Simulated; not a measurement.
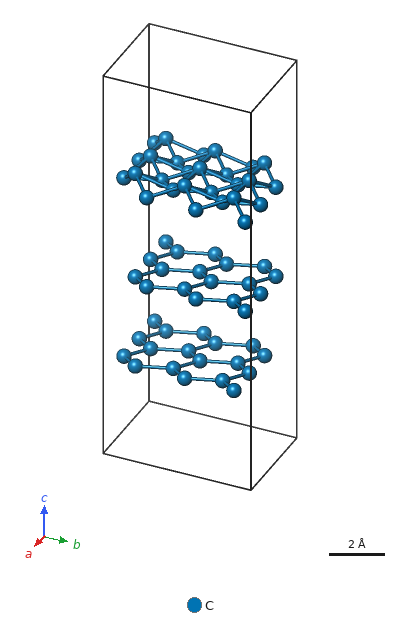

*The structure as given in the input (ball-and-stick view of the 3 × 3 repeat of the cell, with the vacuum cut short, seen slightly off an axis). An atom can appear more than once, as a periodic image.*

Near neighbours in the periodic cell (some may lie outside the picture): C has 3 C at 1.42 Å; C has 6 C at 1.42 to 1.52 Å.

# C: geometry relaxation (part 1 of 4)

The run: geometry relaxation of C (slab, 7 atoms in the cell). Method and program: DFT PBE+D3(BJ), scalar-relativistic, plane waves, PAW, spin-polarised.

The structure derives from a Materials Project entry. The input holds or restrains some coordinates. Forces given for the steps count only the free coordinates. It belongs to a series of runs on one base structure; here: C put at a hollow C-C site.

## The input
```yaml
crystal:
  lattice:
    - [2.4649373942, 0.0, 0.0]
    - [1.2324826688, 2.1346903355, 0.0]
    - [0.0, 0.0, 25.748660793]
  atoms:
    - { symbol: C, position: [0.1656238015, 0.1656238015, 0.3301142559] }
    - { symbol: C, position: [0.4989565371, 0.4989565371, 0.3301441472] }
    - { symbol: C, position: [0.4979139708, 0.4979139708, 0.4611480831] }
    - { symbol: C, position: [0.8312467065, 0.8312467065, 0.4611779744] }
    - { symbol: C, position: [0.8302041402, 0.8302041402, 0.5921819102] }
    - { symbol: C, position: [0.1635368758, 0.1635368758, 0.5922118015] }
    - { symbol: C, position: [0.496870508, 0.496870508, 0.613183766], spin: 2.0 }
basis:
  ecutwfc: 420
kpoints:
  mp_grid: { grid: [12, 12, 1] }
hamiltonian:
  xc: pbe
  dispersion: d3bj
scf:
  occupations: { method: gaussian, width: 0.05 }
output:
  forces: true
  eigenvalues: true
  populations: true
  write_density: true
  write_potential: true
  elf: true
  volumetric_format: npy
magnetization:
  spin_polarized: true
relax:
  adjacent_minimum: "off"
  f_tol: 0.03
  max_steps: 70
  constraints: [{ sites: [0, 1] }]
efield:
  axis: 3
  dipole_correction: true
  ramp_width: 0.04
```

Machine: 1 thread of Intel Xeon (Sapphire Rapids), 32 GiB of memory available, shared host.

Command:
```bash
dft run input.yaml --threads 1 --pin off --max-ram 2560MiB --backend cpu --events-out ev --progress --plain --runs-dir out
```

## Output
```
Engine: dft, x86_64-unknown-linux-gnu
Pseudopotentials: kind: paw
Pseudopotential: C, paw, valence charge 4, recommended cutoff 420 eV (normal), C.paw
Functional definition: PBE
  parameter kappa = 0.804
  parameter beta = 0.06672455060314922
  exchange = pbe_x(kappa = kappa, mu = beta*pi^2/3)
  correlation = pbe_c(beta = beta)
Crystal: 7 atoms, lattice volume = 135.486 Å³
Basis set: ecut = 420 eV, 2553 PW (Γ), exchange–correlation on 36×36×360 points (8 copies of the dense FFT grid, shifted against one another)
Bands: 22, of which v1, the nominal top of the filled ones, is band 14 counted from 1 (13 counted from 0)
Symmetry: 2 space group operations
k-points: 43 of 144 (time reversal used)
Non-local potential: C, projectors of the file, l = 0: 2, l = 1: 2, l = 2: 1
PAW form: soft (Blöchl's): semilocal exchange-correlation on the pseudo side does not see the compensation charge
PAW one-centre angular grid: C, 110 points (default); XC on 64 Gauss nodes
Initial density: superposition of atomic densities (neutral atoms: chi_scale 0, normalization atom)
Starting moments: Σ|m| = 2 μB on 1 of 7 sites
Initial wavefunctions: pseudopotential atomic-orbital guess
Functional: x = pbe(κ = 0.804, μ = 0.2195149727645171), c = pbe(β = 0.06672455060314922)
SCF iter   1: F=—  HF=-1744.758287 eV  |F-HF|=—  |Δ(HF+E_count)|=         —  Δρ=4.74e-2 (↑4.12e-2 ↓4.74e-2)  dr2=8.50e0  dr2_m=5.65e-1  M=0.789 μB ∫|m|=0.789 μB  β_m=0.30  ethr=3.10e-3  p=-0.000 e·Å  D=-1.08e-8 V/Å  ΔV_dip=0.00 eV  dr2_dipole=2.53e-2  V_vac-E_F(+/−)=8.52/8.52 eV  ⟨swp⟩=8.8  Hψ=12266  notcnv=0  defer=18
efield: sawtooth ramp at fractional position 0.9516 (placed from the atoms, in the widest stretch of the axis that holds none; the zero of the levels goes with the place), width 0.0400; the density the first Hamiltonian is built on has a dipole p = -0.000 e·Å; the dipole correction subtracts the counter field D = -1.08e-8 V/Å, which shifts the + side's vacuum level by +0.00 eV against the − side's; the planar-averaged density in the ramp window peaks in size at 5.8e-8 e/Å³
preconditioner: auto → LDOS  [metal: Δε(μ)=0.028 eV  Ē_g=16.641 eV  σ=0.050 eV  W_gap=0.31  n_scr=16 (ndim 8)  ℏωp=16.6 eV  f_vac=0.568  D(μ)=1.39/eV (n_scr^D=10)]
spin=Collinear: LDOS preconditioning applied to the charge; magnetization (m = ρ↑ − ρ↓) channel mixes plain (no charge-response kernel on spin).
SCF iter   2: F=—  HF=-1742.998552 eV  |F-HF|=—  |Δ(HF+E_count)|=    1.76e0  Δρ=3.28e-2 (↑2.77e-2 ↓3.28e-2)  dr2=3.42e0  dr2_m=3.76e-1  M=0.644 μB ∫|m|=0.644 μB  β_m=0.30  ethr=3.10e-3  p=0.004 e·Å  D=4.92e-3 V/Å  ΔV_dip=-0.13 eV  dr2_dipole=5.43e-2  V_vac-E_F(+/−)=6.80/6.93 eV  ⟨swp⟩=2.3  Hψ=3985  notcnv=0  defer=271  κ⁻¹=1.0e0(r=1)
SCF iter   3: F=—  HF=-1742.166737 eV  |F-HF|=—  |Δ(HF+E_count)|=   8.32e-1  Δρ=1.86e-2 (↑1.62e-2 ↓1.86e-2)  dr2=5.05e-1  dr2_m=3.29e-1  M=0.334 μB ∫|m|=0.356 μB  β_m=0.30  ethr=3.10e-3  p=0.003 e·Å  D=3.60e-3 V/Å  ΔV_dip=-0.09 eV  dr2_dipole=1.69e-1  V_vac-E_F(+/−)=4.83/4.92 eV  ⟨swp⟩=3.5  Hψ=4072  notcnv=0  defer=276  κ⁻¹=5.7e-3(r=2)
SCF iter   4: F=—  HF=-1742.306310 eV  |F-HF|=—  |Δ(HF+E_count)|=   1.40e-1  Δρ=1.49e-2 (↑1.23e-2 ↓1.49e-2)  dr2=3.33e-1  dr2_m=1.96e-1  M=0.264 μB ∫|m|=0.279 μB  β_m=0.30  ethr=1.80e-3  p=-0.042 e·Å  D=-5.57e-2 V/Å  ΔV_dip=1.44 eV  dr2_dipole=1.71e-4  V_vac-E_F(+/−)=5.20/3.77 eV  ⟨swp⟩=2.8  Hψ=2946  notcnv=0  defer=277  κ⁻¹=5.6e-3(r=3)
SCF iter   5: F=—  HF=-1742.374796 eV  |F-HF|=—  |Δ(HF+E_count)|=   6.85e-2  Δρ=1.18e-2 (↑8.74e-3 ↓1.18e-2)  dr2=2.08e-1  dr2_m=1.12e-1  M=0.239 μB ∫|m|=0.249 μB  β_m=0.30  ethr=1.19e-3  p=-0.019 e·Å  D=-2.55e-2 V/Å  ΔV_dip=0.66 eV  dr2_dipole=6.79e-2  V_vac-E_F(+/−)=5.34/4.68 eV  ⟨swp⟩=2.5  Hψ=2866  notcnv=0  defer=259  κ⁻¹=5.3e-3(r=4)
SCF iter   6: F=—  HF=-1742.421443 eV  |F-HF|=—  |Δ(HF+E_count)|=   4.66e-2  Δρ=7.69e-3 (↑7.50e-3 ↓7.69e-3)  dr2=1.38e-1  dr2_m=6.71e-2  M=0.191 μB ∫|m|=0.206 μB  β_m=0.30  ethr=7.44e-4  p=-0.066 e·Å  D=-8.79e-2 V/Å  ΔV_dip=2.26 eV  dr2_dipole=5.18e-2  V_vac-E_F(+/−)=6.19/3.93 eV  ⟨swp⟩=3.2  Hψ=3463  notcnv=0  defer=260  κ⁻¹=4.1e-3(r=5)
SCF iter   7: F=—  HF=-1742.436518 eV  |F-HF|=—  |Δ(HF+E_count)|=   1.51e-2  Δρ=6.90e-3 (↑5.07e-3 ↓6.90e-3)  dr2=5.93e-2  dr2_m=4.18e-2  M=0.171 μB ∫|m|=0.178 μB  β_m=0.46  ethr=4.94e-4  p=-0.042 e·Å  D=-5.57e-2 V/Å  ΔV_dip=1.43 eV  dr2_dipole=2.58e-2  V_vac-E_F(+/−)=5.86/4.43 eV  ⟨swp⟩=2.8  Hψ=2956  notcnv=0  defer=262
Mixer restart at iter 7: flushing history
spin-set hold released at iteration 7 (site moments contracting): the magnetisation degrees of freedom join the quasi-Newton model from the next iteration; the mixer history was flushed
SCF iter   8: F=—  HF=-1742.466023 eV  |F-HF|=—  |Δ(HF+E_count)|=   2.95e-2  Δρ=5.34e-3 (↑4.43e-3 ↓5.34e-3)  dr2=4.38e-2  dr2_m=2.74e-2  M=0.074 μB ∫|m|=0.094 μB  β_m=0.40  ethr=2.12e-4  p=-0.060 e·Å  D=-7.98e-2 V/Å  ΔV_dip=2.05 eV  dr2_dipole=7.52e-3  V_vac-E_F(+/−)=5.96/3.91 eV  ⟨swp⟩=2.8  Hψ=2538  notcnv=0  defer=264
density mixer auto → msr1: a metal under ldos (density of states about μ 0.55 of a free-electron gas's, 16 screened modes)
SCF iter   9: F=—  HF=-1742.485961 eV  |F-HF|=—  |Δ(HF+E_count)|=   1.99e-2  Δρ=3.91e-3 (↑2.71e-3 ↓3.91e-3)  dr2=6.02e-2  dr2_m=1.20e-2  M=0.074 μB ∫|m|=0.084 μB  β_m=0.22  ethr=1.56e-4  p=-0.032 e·Å  D=-4.34e-2 V/Å  ΔV_dip=1.12 eV  dr2_dipole=2.58e-2  V_vac-E_F(+/−)=5.98/4.87 eV  ⟨swp⟩=3.3  Hψ=3535  notcnv=0  defer=257
SCF iter  10: F=—  HF=-1742.484486 eV  |F-HF|=—  |Δ(HF+E_count)|=   1.47e-3  Δρ=1.68e-3 (↑1.00e-3 ↓1.68e-3)  dr2=7.66e-3  dr2_m=1.86e-3  M=0.051 μB ∫|m|=0.055 μB  β_m=0.40  ethr=1.56e-4  p=-0.050 e·Å  D=-6.63e-2 V/Å  ΔV_dip=1.71 eV  dr2_dipole=2.64e-3  V_vac-E_F(+/−)=6.01/4.30 eV  ⟨swp⟩=3.0  Hψ=2695  notcnv=0  defer=257
SCF iter  11: F=—  HF=-1742.487949 eV  |F-HF|=—  |Δ(HF+E_count)|=   3.46e-3  Δρ=6.70e-4 (↑6.25e-4 ↓6.70e-4)  dr2=2.03e-2  dr2_m=2.34e-4  M=0.015 μB ∫|m|=0.020 μB  β_m=0.47  ethr=2.73e-5  p=-0.056 e·Å  D=-7.50e-2 V/Å  ΔV_dip=1.93 eV  dr2_dipole=8.15e-3  V_vac-E_F(+/−)=6.06/4.13 eV  ⟨swp⟩=2.7  Hψ=3494  notcnv=0  defer=262  recentre
SCF iter  12: F=—  HF=-1742.486197 eV  |F-HF|=—  |Δ(HF+E_count)|=   1.75e-3  Δρ=7.52e-4 (↑6.74e-4 ↓7.52e-4)  dr2=7.06e-4  dr2_m=5.04e-4  M=0.029 μB ∫|m|=0.032 μB  β_m=0.51  ethr=2.73e-5  p=-0.052 e·Å  D=-6.89e-2 V/Å  ΔV_dip=1.78 eV  dr2_dipole=1.51e-5  V_vac-E_F(+/−)=6.05/4.27 eV  ⟨swp⟩=2.0  Hψ=1978  notcnv=0  defer=261
SCF iter  13: F=—  HF=-1742.486802 eV  |F-HF|=—  |Δ(HF+E_count)|=   6.05e-4  Δρ=4.71e-4 (↑3.25e-4 ↓4.71e-4)  dr2=4.01e-3  dr2_m=1.27e-4  M=0.019 μB ∫|m|=0.020 μB  β_m=0.51  ethr=2.52e-6  p=-0.051 e·Å  D=-6.87e-2 V/Å  ΔV_dip=1.77 eV  dr2_dipole=1.73e-3  V_vac-E_F(+/−)=6.06/4.29 eV  ⟨swp⟩=2.2  Hψ=2982  notcnv=0  defer=261
SCF iter  14: F=—  HF=-1742.486851 eV  |F-HF|=—  |Δ(HF+E_count)|=   4.82e-5  Δρ=2.47e-4 (↑1.59e-4 ↓2.47e-4)  dr2=1.46e-3  dr2_m=3.20e-5  M=0.012 μB ∫|m|=0.012 μB  β_m=0.75  ethr=2.52e-6  p=-0.052 e·Å  D=-6.94e-2 V/Å  ΔV_dip=1.79 eV  dr2_dipole=6.17e-4  V_vac-E_F(+/−)=6.07/4.28 eV  ⟨swp⟩=1.5  Hψ=1801  notcnv=0  defer=261
SCF iter  15: F=—  HF=-1742.486915 eV  |F-HF|=—  |Δ(HF+E_count)|=   6.47e-5  Δρ=1.74e-4 (↑1.36e-4 ↓1.74e-4)  dr2=1.76e-3  dr2_m=5.06e-6  M=0.005 μB ∫|m|=0.005 μB  β_m=0.67  ethr=2.52e-6  p=-0.052 e·Å  D=-6.94e-2 V/Å  ΔV_dip=1.79 eV  dr2_dipole=7.45e-4  V_vac-E_F(+/−)=6.07/4.29 eV  ⟨swp⟩=1.4  Hψ=1777  notcnv=0  defer=261
SCF iter  16: F=—  HF=-1742.486879 eV  |F-HF|=—  |Δ(HF+E_count)|=   3.63e-5  Δρ=5.47e-5 (↑5.47e-5 ↓3.06e-5)  dr2=7.14e-5  dr2_m=1.27e-6  M=0.001 μB ∫|m|=0.002 μB  β_m=0.69  ethr=2.52e-6  p=-0.052 e·Å  D=-6.99e-2 V/Å  ΔV_dip=1.80 eV  dr2_dipole=3.39e-5  V_vac-E_F(+/−)=6.07/4.28 eV  ⟨swp⟩=1.2  Hψ=1678  notcnv=0  defer=261
SCF iter  17: F=—  HF=-1742.486880 eV  |F-HF|=—  |Δ(HF+E_count)|=   1.23e-6  Δρ=2.66e-5 (↑2.34e-5 ↓2.66e-5)  dr2=9.09e-6  dr2_m=4.33e-7  M=0.001 μB ∫|m|=0.001 μB  β_m=0.71  ethr=8.04e-8  p=-0.052 e·Å  D=-7.01e-2 V/Å  ΔV_dip=1.81 eV  dr2_dipole=3.24e-6  V_vac-E_F(+/−)=6.08/4.27 eV  ⟨swp⟩=23.8  Hψ=21363  notcnv=0
SCF iter  18: F=—  HF=-1742.486881 eV  |F-HF|=—  |Δ(HF+E_count)|=   4.83e-7  Δρ=1.56e-5 (↑1.43e-5 ↓1.56e-5)  dr2=1.23e-5  dr2_m=9.04e-8  M=0.000 μB ∫|m|=0.000 μB  β_m=0.75  ethr=3.25e-8  p=-0.052 e·Å  D=-7.00e-2 V/Å  ΔV_dip=1.80 eV  dr2_dipole=5.25e-6  V_vac-E_F(+/−)=6.08/4.27 eV  ⟨swp⟩=13.8  Hψ=15387  notcnv=0
SCF iter  19: F=—  HF=-1742.486881 eV  |F-HF|=—  |Δ(HF+E_count)|=   2.60e-8  Δρ=6.83e-6 (↑6.83e-6 ↓6.10e-6)  dr2=2.75e-6  dr2_m=1.78e-8  M=0.000 μB ∫|m|=0.000 μB  β_m=0.66  ethr=3.25e-8  p=-0.052 e·Å  D=-7.00e-2 V/Å  ΔV_dip=1.80 eV  dr2_dipole=1.25e-6  V_vac-E_F(+/−)=6.08/4.27 eV  ⟨swp⟩=13.6  Hψ=14182  notcnv=0
SCF iter  20: F=-1742.486881 eV  HF=-1742.486881 eV  |F-HF|=9.93e-8  |Δ(HF+E_count)|=   2.01e-8  Δρ=2.84e-6 (↑2.84e-6 ↓1.70e-6)  dr2=7.86e-8  dr2_m=3.17e-9  M=0.000 μB ∫|m|=0.000 μB  ethr=9.81e-9  p=-0.052 e·Å  D=-7.01e-2 V/Å  ΔV_dip=1.80 eV  dr2_dipole=3.20e-8  V_vac-E_F(+/−)=6.08/4.27 eV  ⟨swp⟩=13.6  Hψ=13500  notcnv=0
WARN: the starting moments were not kept: the SCF closed with an absolute magnetisation of 7.9e-5 μB, where they sum to 2 μB in size (1 site). That is at most 0.1 of that sum. Measured as dr2_m measures the in/out step, that magnetisation stands 1.6e-9 eV from none, at or under the dr2_threshold of 2.3e-5 eV: it is no larger than a step whose dr2_m would equal this threshold. The system may hold no moment; this SCF shows only that its start led to no more than that. To try another start: raise the starting moments (crystal.atoms[].spin, magnetization.per_species, magnetization.initial_magnetization, or on a non-collinear deck that types none of these the spinor_matrix: blocks that start its atoms; where the total moment is fixed, keep their sum and leave initial_magnetization as it is; typed ones take the place of any that the run laid by itself, positive ones on a crystal's lanthanoids without a Hubbard term where scf.initial_density.shell_occupations: [] is typed) or, if the notice of its spin-set hold's release reads "site moments contracting" or "site moments show no strong build", lengthen the hold (scf.mixing.spin_hold: { on: { confirm: 4 } }). Each may lead to a state that holds a moment. A second SCF, from the converged charge density, with the starting moments and any scf.initial_density.shell_occupations laid on it anew, would have followed, and was not run: the deck does not ask for one (magnetization.retry_lost_moments is false, the default). To let it run, set magnetization.retry_lost_moments: true and run the deck again, where that key's refused combinations let it; where memory then withholds it, that run's warning says so.
SCF 1 converged in 20 iterations: F = -1742.486881 eV  dr2 = 7.86e-8
  greatest PAW one-centre occupation: 0.705 electrons in one spin orbital (limit 2), on the C atom at site 6 (counted from 0), in its partial waves of l = 0
relax step   1: F+E_penalty+E_count = -1742.48688059 eV  Δ(F+E_penalty+E_count) = +0.000e0 eV  max|allowed force component| = 9.800e0 eV/Å  Δτ_max = 0.0000 Å  (20 SCF iters, dr2 threshold 2.25e-5 eV, accepted)
Initial density: handed on by an earlier stage of this run
Starting moments: Σ|m| = 2 μB on 1 of 7 sites; this step starts from the density that it was given
Initial wavefunctions: those handed on with the density
iter 1 solved again at ethr=1.36e-3 eV; its pass at ethr=3.10e-3 eV (dr2=3.80e-1 eV) is discarded
```

Time and hardware: the PBE+D3(BJ) relaxation behind this (7 atoms in its input) took 14 min of wall time on one thread of Intel Xeon Platinum 8488C (Sapphire Rapids). The machine was shared, so the time is rough. The program was a development build.
